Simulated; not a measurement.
# Which axis? Three views of CsPd₂F₅

CsPd₂F₅, orthorhombic, space group Imma (No. 74), a = 6.441 Å, b = 7.815 Å and c = 10.774 Å. Cell and atoms were relaxed with PBEsol.

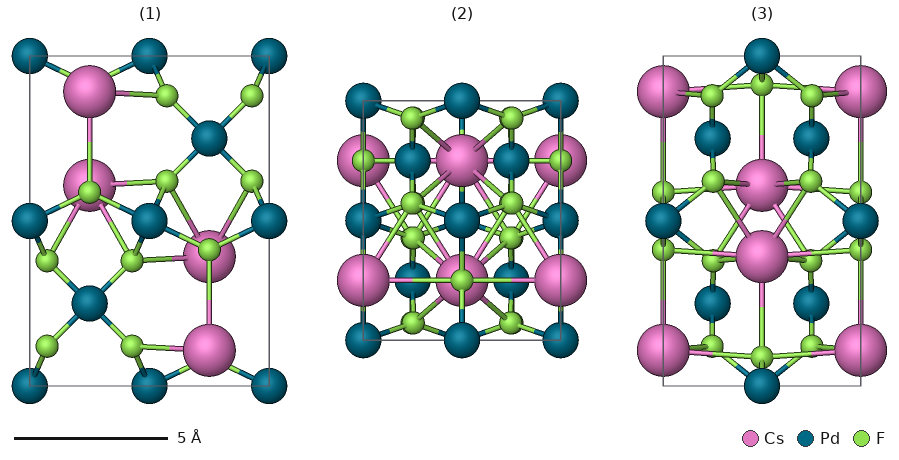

**Panel (1) looks down which axis?** Down a: its outline is spanned by b and c (7.82 by 10.77 Å), which the scale bar confirms.

**Panel (2) looks down which axis?** Down c: its outline is spanned by a and b (6.44 by 7.82 Å), which the scale bar confirms.

**Panel (3) looks down which axis?** Down b: its outline is spanned by a and c (6.44 by 10.77 Å), which the scale bar confirms.

Atoms that lie behind one another merge in such a view: the 44 balls drawn show at 27 places down a, 28 places down b and 31 places down c.

The structure is taken as given: this run doesn't tell whether it is the form that the compound takes at room conditions.

Measured cost: 16 min on 4 threads of Arm Neoverse N1, shared host (cell relaxation, PBEsol, spin-polarised, CsPd2F5, 16 atoms, k-mesh 8×8×8, cutoff 420 eV).
